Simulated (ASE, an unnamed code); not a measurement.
# Wall time against threads for fluorite-type SrCl2, displaced supercell (324 atoms)

The cell holds 324 atoms: 108 Sr and 216 Cl. Cell: a = 20.930 Å, b = 20.930 Å, c = 20.930 Å, α = 90.0°, β = 90.0°, γ = 90.0°. It derives from SrCl2 (fluorite-type), repeated 3×3×3. Fluorite-type SrCl2 (a = 6.977 Å), 3 x 3 x 3 conventional cells; every coordinate displaced by a Gaussian of 0.03 Å.

Calculated with the unnamed code: Kohn-Sham DFT, PBE, PAW (set soft_2), localised support functions (medium); Γ point, gaussian smearing of 0.025 eV. The same input ran on Arm Neoverse N1, host not shared.

```
threads  wall time (s)
      4          628.6
      8              ?
     16          179.3
     32          109.4
     56          71.38
```

Task: Fit Amdahl's law to the rows given and interpolate to the withheld row.

**Working.**

Amdahl's form t = a + b/n is a line in u = 1/n, with a the part that threads don't shorten.

| u = 1/n | v = t (s) |
| --- | --- |
| 0.25 | 628.59 |
| 0.0625 | 179.3 |
| 0.03125 | 109.4 |
| 0.0178571 | 71.38 |

With n = 4: mean u = 0.0904018, mean v = 247.168, Σ(u − ū)² = 0.035012, Σ(u − ū)(v − v̄) = 83.670. Slope b = 83.670 / 0.035012 = 2389.8; intercept a = v̄ − b ū = 31.129.

At n = 8, t = a + b/n.

Prediction at 8: 329.8 s. The run gave 326.7 s, so the fit is high by 3.1 s (0.95 % of the value).

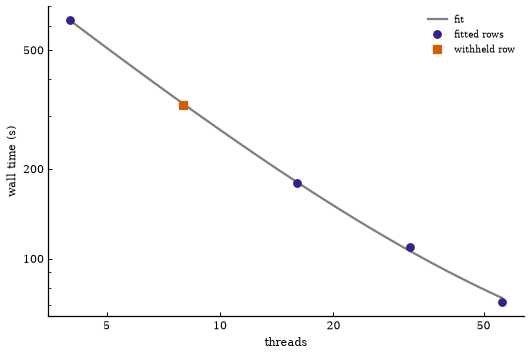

The fit, the rows that it rests on and the withheld row.

The fit puts 1.3 % of a one-thread run in the serial part. Among the rows given, the largest relative miss of the fit is at 56, by 2.4 s (3.4 %).

Limits: One timing a row.

[Logs are printed without paths, hosts, clocks, repeated set-up lines and the standing remarks that a program may print on its own settings, such as how far it seeks lower states.]

[Hosts, paths, dates, database ids (printed as entryN), source tags and the programs' standing remarks are cut or masked in the printed files.]
